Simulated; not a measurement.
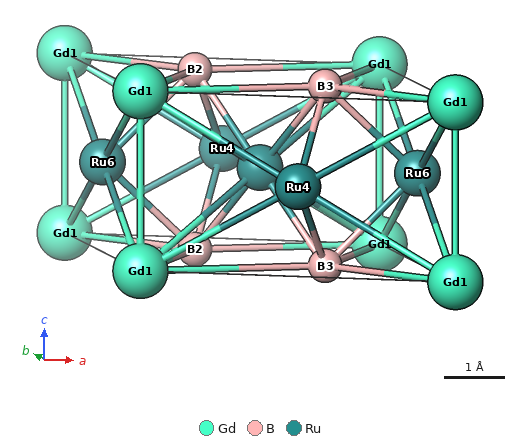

**Figure 1.** The structure (ball-and-stick view of the cell of the calculation, seen slightly off an axis; atoms are numbered from 1 in the order of the input). An atom can appear more than once, as a periodic image.

# Run report: GdRu₃B₂, single-point calculation

The run: single-point calculation of GdRu₃B₂ (P6/mmm, 6 atoms in the cell). Method and program: DFT PBEsol, scalar-relativistic, plane waves, PAW, spin-polarised.

The structure derives from an entry of the Crystallography Open Database. Figures and captions count atoms from 1; the log counts them from 0 in places.

Input file:
```yaml
crystal:
  lattice:
    - [5.51124929, 0.0, 0.0]
    - [-2.75562465, 4.77288189, 0.0]
    - [0.0, 0.0, 3.03404599]
  atoms:
    - { symbol: Gd, position: [0.0, 0.0, 0.0], spin: 7.0 }
    - { symbol: B, position: [0.3333333333, 0.6666666667, 0.0] }
    - { symbol: B, position: [0.6666666667, 0.3333333333, 0.0] }
    - { symbol: Ru, position: [0.5, 0.0, 0.5] }
    - { symbol: Ru, position: [0.5, 0.5, 0.5] }
    - { symbol: Ru, position: [0.0, 0.5, 0.5] }
basis:
  ecutwfc: 420
kpoints:
  mp_grid: { grid: [6, 6, 6] }
hamiltonian:
  xc: pbesol
scf:
  occupations: { method: gaussian, width: 0.1 }
  lower_state_search: "off"
output:
  forces: true
  stress: true
  eigenvalues: true
  populations: true
  hubbard: { sites: [{ species: Gd, l: f }] }
magnetization:
  spin_polarized: true
```

Run as:
```bash
dft run input.yaml --threads 8 --pin off --max-ram 14336MiB --backend cpu --events-out ev --progress --plain --runs-dir out
```

What the program printed:
```
Gd: projections on atomic orbitals take those of the free atom [Kr 4d10] 4f7 5s2 5p6 5d1 6s2, of charge +0.00 (hamiltonian.pseudopotentials.projection_atoms); the dataset's partial waves leave at most 2.5e-4 of an orbital's norm unspanned inside its sphere
Engine: dft, aarch64-unknown-linux-gnu
Pseudopotentials: kind: paw
Pseudopotential: Gd, paw, valence charge 18, recommended cutoff 420 eV (normal), Gd.paw
Pseudopotential: B, paw, valence charge 3, recommended cutoff 420 eV (normal), B.paw
Pseudopotential: Ru, paw, valence charge 16, recommended cutoff 420 eV (normal), Ru.paw
Functional definition: PBEsol
  exchange = pbesol_x
  correlation = pbesol_c
Crystal: 6 atoms, lattice volume = 79.809 Å³
Basis set: ecut = 420 eV, 1565 PW (Γ), exchange–correlation on 80×80×48 points (8 copies of the dense FFT grid, shifted against one another)
Bands: 48, of which v1, the nominal top of the filled ones, is band 36 counted from 1 (35 counted from 0)
Symmetry: 24 space group operations
Space group: P6/mmm (ITA 191), of the structure as read, at distance tolerance 4.3e-5 Å
Magnetic group: BNS 191.233 (UNI 1463), of the structure as read, at distance tolerance 4.3e-5 Å
k-points: 28 of 216
Non-local potential: Gd, projectors of the file, l = 0: 3, l = 1: 2, l = 2: 2, l = 3: 3
Non-local potential: B, projectors of the file, l = 0: 2, l = 1: 2, l = 2: 1
Non-local potential: Ru, projectors of the file, l = 0: 3, l = 1: 2, l = 2: 2, l = 3: 1
PAW form: soft (Blöchl's): semilocal exchange-correlation on the pseudo side does not see the compensation charge
PAW frozen core: Gd, regenerated for the run's functional, and the local potential with it (the file was generated under x = pbe(κ = 0.804, μ = 0.2195149727645171), c = pbe(β = 0.06672455060314922))
PAW frozen core: B, regenerated for the run's functional, and the local potential with it (the file was generated under x = pbe(κ = 0.804, μ = 0.2195149727645171), c = pbe(β = 0.06672455060314922))
PAW frozen core: Ru, regenerated for the run's functional, and the local potential with it (the file was generated under x = pbe(κ = 0.804, μ = 0.2195149727645171), c = pbe(β = 0.06672455060314922))
PAW one-centre angular grid: Gd, 590 points (default); XC on 64 Gauss nodes
PAW one-centre angular grid: B, 110 points (default); XC on 64 Gauss nodes
PAW one-centre angular grid: Ru, 590 points (default); XC on 64 Gauss nodes
Initial density: superposition of atomic densities (chi_scale 0.1, normalization cell, long waves kept (reshape's long-wave potential 0.00 eV rms))
Starting moments: Σ|m| = 7 μB on 1 of 6 sites
Initial wavefunctions: pseudopotential atomic-orbital guess
Functional: x = pbesol(κ = 0.804, μ = 0.12345679012345678), c = pbesol(β = 0.046)
SCF iter   1: F=—  HF=-27008.194750 eV  |F-HF|=—  |Δ(HF+E_count)|=         —  Δρ=5.33e-1 (↑2.27e-1 ↓5.33e-1)  dr2=6.79e2  dr2_m=2.44e1  M=1.449 μB ∫|m|=1.498 μB  β_m=0.02  ethr=3.10e-3  ⟨swp⟩=5.9  Hψ=8780  notcnv=0
Mixer restart at iter 1: flushing history
preconditioner: auto → Kerker (q_TF=auto, 2.682 Å⁻¹)  [metal: Δε(μ)=0.027 eV  Ē_g=8.620 eV  σ=0.100 eV  W_gap=0.15  n_scr=32 (ndim 8)  ℏωp=28.2 eV  f_vac=0.000  D(μ)=4.70/eV (n_scr^D=44)]
spin=Collinear: Kerker preconditioning applied to the charge; magnetization (m = ρ↑ − ρ↓) channel mixes plain (no charge-response kernel on spin).
SCF iter   2: F=—  HF=-26995.552720 eV  |F-HF|=—  |Δ(HF+E_count)|=    1.26e1  Δρ=2.64e-1 (↑1.99e-1 ↓2.64e-1)  dr2=2.88e2  dr2_m=3.15e0  M=3.767 μB ∫|m|=3.845 μB  β_m=0.04  ethr=3.10e-3  ⟨swp⟩=2.7  Hψ=4843  notcnv=0  defer=244
Mixer restart at iter 2: flushing history
SCF iter   3: F=—  HF=-26991.202426 eV  |F-HF|=—  |Δ(HF+E_count)|=    4.35e0  Δρ=1.99e-1 (↑1.60e-1 ↓1.99e-1)  dr2=4.47e1  dr2_m=1.70e1  M=6.777 μB ∫|m|=7.673 μB  β_m=0.13  ethr=3.10e-3  ⟨swp⟩=3.1  Hψ=4715  notcnv=0  defer=192
Mixer restart at iter 3: flushing history
SCF iter   4: F=—  HF=-26989.811019 eV  |F-HF|=—  |Δ(HF+E_count)|=    1.39e0  Δρ=1.77e-1 (↑1.42e-1 ↓1.77e-1)  dr2=3.80e1  dr2_m=1.32e1  M=6.736 μB ∫|m|=7.633 μB  β_m=0.22  ethr=3.10e-3  ⟨swp⟩=2.1  Hψ=3585  notcnv=0  defer=168
Mixer restart at iter 4: flushing history
SCF iter   5: F=—  HF=-26987.840540 eV  |F-HF|=—  |Δ(HF+E_count)|=    1.97e0  Δρ=1.47e-1 (↑1.18e-1 ↓1.47e-1)  dr2=2.89e1  dr2_m=8.63e0  M=6.750 μB ∫|m|=7.600 μB  β_m=0.35  ethr=3.10e-3  ⟨swp⟩=2.6  Hψ=3988  notcnv=0  defer=168
Mixer restart at iter 5: flushing history
SCF iter   6: F=—  HF=-26985.420455 eV  |F-HF|=—  |Δ(HF+E_count)|=    2.42e0  Δρ=1.09e-1 (↑8.49e-2 ↓1.09e-1)  dr2=1.81e1  dr2_m=4.25e0  M=6.792 μB ∫|m|=7.576 μB  β_m=0.55  ethr=3.10e-3  ⟨swp⟩=2.2  Hψ=4242  notcnv=0  defer=183
Mixer restart at iter 6: flushing history
SCF iter   7: F=—  HF=-26983.290621 eV  |F-HF|=—  |Δ(HF+E_count)|=    2.13e0  Δρ=6.80e-2 (↑4.86e-2 ↓6.80e-2)  dr2=7.93e0  dr2_m=1.26e0  M=6.906 μB ∫|m|=7.551 μB  β_m=0.85  ethr=3.10e-3  ⟨swp⟩=2.3  Hψ=4487  notcnv=0  defer=206
Mixer restart at iter 7: flushing history
SCF iter   8: F=—  HF=-26982.735558 eV  |F-HF|=—  |Δ(HF+E_count)|=   5.55e-1  Δρ=2.94e-2 (↑1.95e-2 ↓2.94e-2)  dr2=1.61e0  dr2_m=1.07e-1  M=6.867 μB ∫|m|=7.452 μB  β_m=0.30  ethr=3.10e-3  ⟨swp⟩=2.3  Hψ=4173  notcnv=0  defer=207
Mixer restart at iter 8: flushing history
spin-set hold released at iteration 8 (site moments contracting): the magnetisation degrees of freedom join the quasi-Newton model from the next iteration; the mixer history was flushed
SCF iter   9: F=—  HF=-26984.100531 eV  |F-HF|=—  |Δ(HF+E_count)|=    1.36e0  Δρ=2.03e-2 (↑1.15e-2 ↓2.03e-2)  dr2=3.15e-1  dr2_m=8.05e-2  M=6.831 μB ∫|m|=7.416 μB  β_m=0.65  ethr=2.23e-3  ⟨swp⟩=2.1  Hψ=4359  notcnv=0  defer=205
SCF iter  10: F=—  HF=-26985.665653 eV  |F-HF|=—  |Δ(HF+E_count)|=    1.57e0  Δρ=8.83e-3 (↑8.83e-3 ↓8.48e-3)  dr2=2.97e-1  dr2_m=1.04e-3  M=6.839 μB ∫|m|=7.411 μB  β_m=0.60  ethr=4.38e-4  ⟨swp⟩=3.0  Hψ=5311  notcnv=0  defer=203
SCF iter  11: F=—  HF=-26985.614366 eV  |F-HF|=—  |Δ(HF+E_count)|=   5.13e-2  Δρ=1.87e-3 (↑1.87e-3 ↓1.62e-3)  dr2=8.49e-3  dr2_m=2.57e-4  M=6.824 μB ∫|m|=7.397 μB  β_m=0.74  ethr=4.12e-4  ⟨swp⟩=2.0  Hψ=3989  notcnv=0  defer=203
SCF iter  12: F=—  HF=-26985.612863 eV  |F-HF|=—  |Δ(HF+E_count)|=   1.50e-3  Δρ=1.17e-3 (↑6.34e-4 ↓1.17e-3)  dr2=2.45e-3  dr2_m=7.61e-5  M=6.820 μB ∫|m|=7.380 μB  β_m=0.63  ethr=1.18e-5  ⟨swp⟩=2.1  Hψ=4722  notcnv=0  defer=198
SCF iter  13: F=—  HF=-26985.612278 eV  |F-HF|=—  |Δ(HF+E_count)|=   5.85e-4  Δρ=3.51e-4 (↑3.51e-4 ↓3.19e-4)  dr2=4.02e-4  dr2_m=1.07e-5  M=6.821 μB ∫|m|=7.385 μB  β_m=0.73  ethr=3.41e-6  ⟨swp⟩=2.0  Hψ=4186  notcnv=0  defer=198
SCF iter  14: F=—  HF=-26985.612366 eV  |F-HF|=—  |Δ(HF+E_count)|=   8.79e-5  Δρ=2.91e-4 (↑1.24e-4 ↓2.91e-4)  dr2=1.11e-4  dr2_m=1.06e-5  M=6.821 μB ∫|m|=7.378 μB  β_m=0.87  ethr=5.58e-7  ⟨swp⟩=2.0  Hψ=3963  notcnv=0  defer=198
SCF iter  15: F=—  HF=-26985.612377 eV  |F-HF|=—  |Δ(HF+E_count)|=   1.09e-5  Δρ=6.85e-5 (↑3.75e-5 ↓6.85e-5)  dr2=1.37e-5  dr2_m=5.68e-7  M=6.821 μB ∫|m|=7.375 μB  β_m=0.92  ethr=1.54e-7  ⟨swp⟩=2.0  Hψ=3521  notcnv=0  defer=198
SCF iter  16: F=—  HF=-26985.612377 eV  |F-HF|=—  |Δ(HF+E_count)|=   4.80e-7  Δρ=1.32e-5 (↑9.28e-6 ↓1.32e-5)  dr2=5.21e-7  dr2_m=4.18e-8  M=6.822 μB ∫|m|=7.375 μB  β_m=0.96  ethr=1.90e-8  ⟨swp⟩=1.9  Hψ=3180  notcnv=0  defer=198
SCF iter  17: F=-26985.612377 eV  HF=-26985.612377 eV  |F-HF|=4.48e-9  |Δ(HF+E_count)|=   7.83e-8  Δρ=2.78e-6 (↑2.78e-6 ↓2.72e-6)  dr2=1.27e-8  dr2_m=3.40e-9  M=6.822 μB ∫|m|=7.375 μB  ethr=1.39e-10  ⟨swp⟩=10.1  Hψ=12770  notcnv=0
SCF 1 converged in 17 iterations: F = -26985.612377 eV  dr2 = 1.27e-8
  greatest PAW one-centre occupation: 0.999 electrons in one spin orbital (limit 2), on the Gd atom at site 0 (counted from 0), in its partial waves of l = 0
```

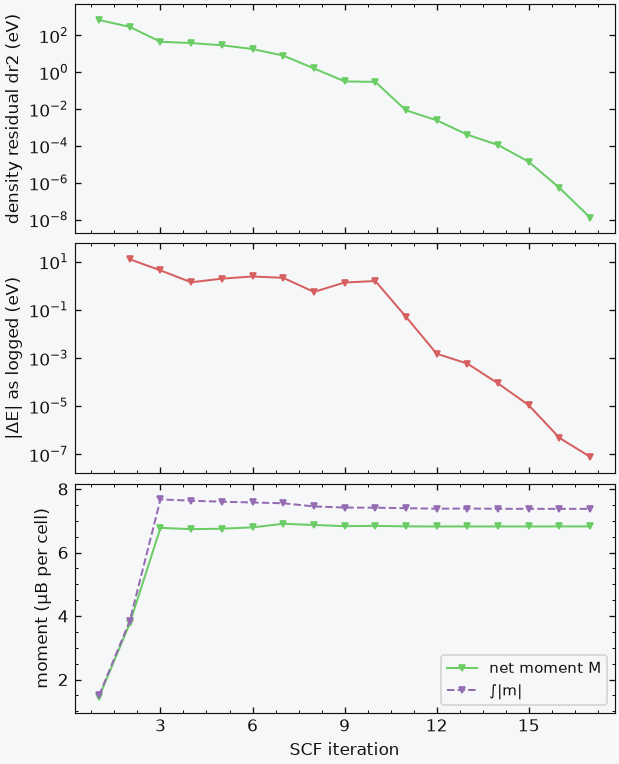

**Figure 2.** Convergence of the self-consistent field: density residual dr2, size of the energy change and magnetic moment against the SCF iteration. The residual falls at every step. The net moment goes from 1.4 to 6.8 μB per cell.

```
SCF converged after 17 iterations
Magnetization: 6.8217 μB (39.4108 up, 32.5892 down)
Absolute magnetization: 7.3744 μB (∫|ρ↑−ρ↓|, with the PAW one-centre terms)
Spin contamination: 0.2233 ħ² per cell (⟨S²⟩ above its minimum at these occupations)
Per-site moments (μB) at R_I (Å): [(6.968064033964515, 1.251543970875), (-0.0005423438229139503, 0.9067979623115208), (-0.00054234382291414, 0.906797962311521), (-0.07690192312918802, 0.9067979623115208), (-0.07690192312918788, 0.9067979623115212), (-0.07690192312918773, 0.906797962311521)]
Free energy (F): -26985.612377 eV
Harris-Foulkes:  -26985.612377 eV  (|F-HF|=4.48e-9)
Internal energy: -26985.597637 eV  (E = F + TS)
E sigma→0 (E₀):  -26985.605007 eV
Entropy (-TS):   -0.014740 eV (-2.457 meV/atom)
Fermi energy:    18.401355 eV
--- Per-component energies (eV) ---
  E_band       = -212.023927
  E_kinetic    = 2043.641759
  E_local      = -6212.802018  (includes V_loc(G=0)·N_el)
  E_nonlocal   = 1352.057718
  E_hartree    = 2215.900650
  E_xc         = -865.350225
  E_vxc        = -1046.456793  (∫ρ·V_xc dr)
  E_paw        = -16697.358101  (= ΣΔE_a)
  E_vpaw       = -780.261788  (= ΣTr[D̂ρ^β])
  E_aug_tail   = -0.000606  (compensation charges beyond the density's cutoff)
  E_ewald      = -8823.137293
  E_core_change = 1.450481  (= ΣΔE_core)
  E_smearing   = -0.014740  (= −TS)
  E_closure    = -0.000000  (closes the sum)
  Σ components = -26985.612377   (vs F -26985.612377, Δ=0.00e0)
--- Forces (eV/Å), atoms counted from 1 ---
  atom   1  Gd    -0.00000000    -0.00000000     0.00000000
  atom   2  B     -0.00000000    -0.00000000     0.00000000
  atom   3  B      0.00000000     0.00000000     0.00000000
  atom   4  Ru    -0.00000000     0.00000000     0.00000000
  atom   5  Ru    -0.00000000     0.00000000     0.00000000
  atom   6  Ru     0.00000000    -0.00000000     0.00000000
  max |Σ_I F_I| component: 9.25e-18 eV/Å
--- Stress (GPa, compression-positive) ---
       -6.038631       0.000000       0.000000
        0.000000      -6.038631       0.000000
        0.000000       0.000000      -8.466691
  P = ⅓ Tr σ = -6.8480 GPa (-68.480 kbar)
--- Band table (eV; the first three rows and the last of 56) ---
  k-point 0 ↑: bands = ["-53.8315", "-53.7638", "-53.7638", "-25.9362", "-24.4061", "-23.9442", "-23.9442", "-23.8533", "-23.7779", "-23.7779", "-23.5840", "-23.5840", "-23.4469", "-3.3389", "-3.3389", "-2.7656", "8.2837", "12.5959", "12.5959", "12.7642", "13.5476", "13.5757", "14.1619", "14.4746", "14.4746", "14.6746", "14.6958", "14.6958", "14.7302", "14.7831", "15.0725", "15.0725", "16.8778", "16.8778", "17.6466", "17.6466", "18.0230", "18.0230", "18.5545", "18.5545", "18.8842", "19.0610", "20.3928", "20.4883", "21.6994", "21.6994", "24.6316", "24.6316"]
  k-point 1 ↑: bands = ["-53.8281", "-53.7606", "-53.7606", "-25.8963", "-24.4000", "-23.9387", "-23.9387", "-23.8999", "-23.8223", "-23.8223", "-23.5799", "-23.5799", "-23.4435", "-3.2911", "-3.2911", "-3.2196", "8.7612", "11.4719", "13.1423", "13.1423", "13.5563", "14.4943", "14.4943", "14.5815", "14.6190", "14.6544", "14.6544", "14.6823", "14.7206", "15.0987", "15.3856", "15.3856", "15.5118", "15.5118", "17.8097", "17.8097", "17.9916", "17.9916", "18.5694", "19.1651", "19.1651", "19.8603", "20.4081", "20.4705", "21.4435", "21.4435", "23.1982", "23.1982"]
  k-point 2 ↑: bands = ["-53.8214", "-53.7541", "-53.7541", "-25.8155", "-24.3880", "-23.9920", "-23.9275", "-23.9275", "-23.9105", "-23.9105", "-23.5717", "-23.5717", "-23.4366", "-4.0396", "-3.1934", "-3.1934", "9.9992", "10.3450", "13.0430", "14.1457", "14.1457", "14.2077", "14.2077", "14.4350", "14.6798", "14.6798", "14.6978", "14.7469", "14.8074", "14.8074", "15.5207", "16.1822", "16.1822", "16.4330", "17.3909", "17.3909", "18.0211", "18.1716", "18.1716", "18.4283", "18.4283", "19.6296", "20.4388", "20.5971", "20.5971", "22.8365", "24.4108", "24.4108"]
  k-point 27 ↓: bands = ["-53.8502", "-53.8502", "-53.8166", "-24.1919", "-24.1919", "-24.0490", "-24.0490", "-24.0063", "-23.9095", "-23.7401", "-23.6220", "-23.6220", "-22.7046", "-2.3023", "-0.9034", "-0.9034", "10.8530", "10.8530", "13.1710", "13.1710", "13.8293", "14.8743", "15.1260", "15.1260", "15.3267", "15.3267", "15.7456", "17.7137", "17.7137", "17.8425", "17.8425", "17.8596", "19.1071", "19.2195", "19.5162", "19.5911", "19.5911", "19.7775", "19.7775", "19.9032", "19.9295", "19.9295", "20.3089", "21.8816", "23.1537", "23.1537", "24.0619", "24.0619"]
--- Löwdin populations: 6 sites ---
  site symbol       q [e]    m [muB]
     0     Gd     17.6650     7.1056
     1      B      3.5649     0.0014
     2      B      3.5649     0.0014
     3     Ru     15.6724    -0.0959
     4     Ru     15.6724    -0.0959
     5     Ru     15.6724    -0.0959
  spilling = 0.002608 (of n_electrons = 72.000000)
--- Occupation matrices: 1 shell (Löwdin-built; ε = 2.00e-2, provisional) ---
  Gd0 f_4F: site group D6h (6/mmm)
  Gd0 f_4F up     Tr n = 6.9884  λ = 0.997 0.998 0.998 0.998 0.999 0.999 1.000  [7× z3 0.14 E1u(0.29)]
  Gd0 f_4F dn     Tr n = 0.1492  λ = 0.009 0.016 0.016 0.017 0.028 0.028 0.035  [7× z3 0.14 E1u(0.29)]
  Tr n, λ and their labels are of the run-group-symmetrised matrices; stabiliser: 24 of 48 elements of G0×{1,Θ} (closed), max defect 4.7e-15 at τ = 4.2e-3
```

File populations.tsv:
```
# site	symbol	l	j	q_up	q_dn
# orbitals = lowdin
# n_electrons = 72.000000
# spilling = 0.002608
# projection_atom_Gd: [Kr 4d10] 4f7 5s2 5p6 5d1 6s2
0	Gd	0_5S	-	0.973225	0.975238
0	Gd	0_6S	-	0.261005	0.229984
0	Gd	1_5P	-	2.980704	2.967908
0	Gd	2_5D	-	1.181924	0.957351
0	Gd	3_4F	-	6.988445	0.149237
1	B	0_2S	-	0.521164	0.522673
1	B	1_2P	-	1.262025	1.259067
2	B	0_2S	-	0.521164	0.522673
2	B	1_2P	-	1.262025	1.259067
3	Ru	0_4S	-	0.963795	0.963477
3	Ru	0_5S	-	0.269968	0.270428
3	Ru	1_4P	-	2.990005	2.989398
3	Ru	2_4D	-	3.564492	3.660883
4	Ru	0_4S	-	0.963795	0.963477
4	Ru	0_5S	-	0.269968	0.270428
4	Ru	1_4P	-	2.990005	2.989398
4	Ru	2_4D	-	3.564492	3.660883
5	Ru	0_4S	-	0.963795	0.963477
5	Ru	0_5S	-	0.269968	0.270428
5	Ru	1_4P	-	2.990005	2.989398
5	Ru	2_4D	-	3.564492	3.660883
```

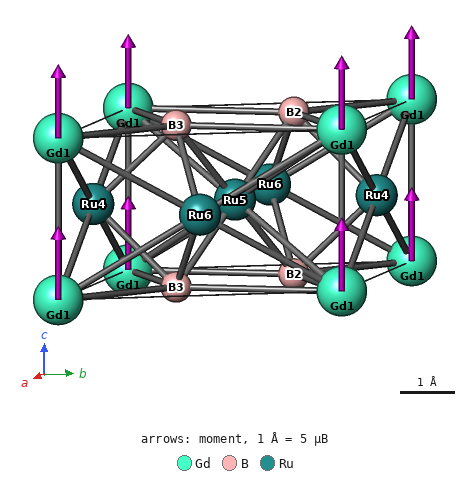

**Figure 3.** Magnetic moments of the sites as pink arrows (ball-and-stick view of the cell of the calculation, seen slightly off an axis; atoms are numbered from 1 in the order of the input); small moments hardly show. The run is collinear, so the axis drawn is arbitrary. Site moments: Gd1 (6.97 μB); all 3 Ru atoms (−0.08 μB). They are counted near the atoms and needn't add up to the moment of the cell.

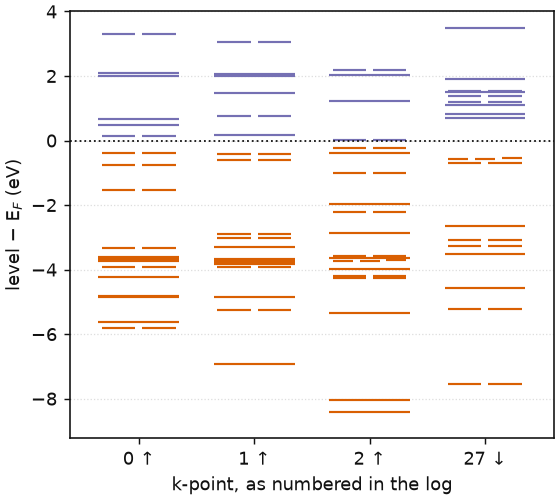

**Figure 4.** Kohn–Sham levels near the Fermi level (dotted) at the few k-points that the log prints; levels within 0.02 eV of each other stand side by side. The system is metallic on the full mesh.

Summary:

| quantity | value |
| --- | --- |
| outcome | converged |
| space group (tolerance 0.01 Å) | P6/mmm (191) |
| electrons treated | 72 |
| free energy | −26985.6124 eV |
| Fermi energy | 18.401 eV |
| gap on the k-point mesh | none (metallic) |
| net moment of the cell | 6.82 μB |
| integrated absolute moment | 7.37 μB |
| pressure | −6.85 GPa |
| largest force (length of the vector) | under 0.001 eV/Å |
| hardware | 8 threads of Arm Neoverse V2, 24 GiB of memory available, shared host |
| wall time | 4 s (CPU time 26 s) |
| peak memory | 0.64 GiB |

Notes:

The electronic state found may not be the lowest one. The cell is under a tension of 6.8 GPa at this level, so it is not at its equilibrium volume.
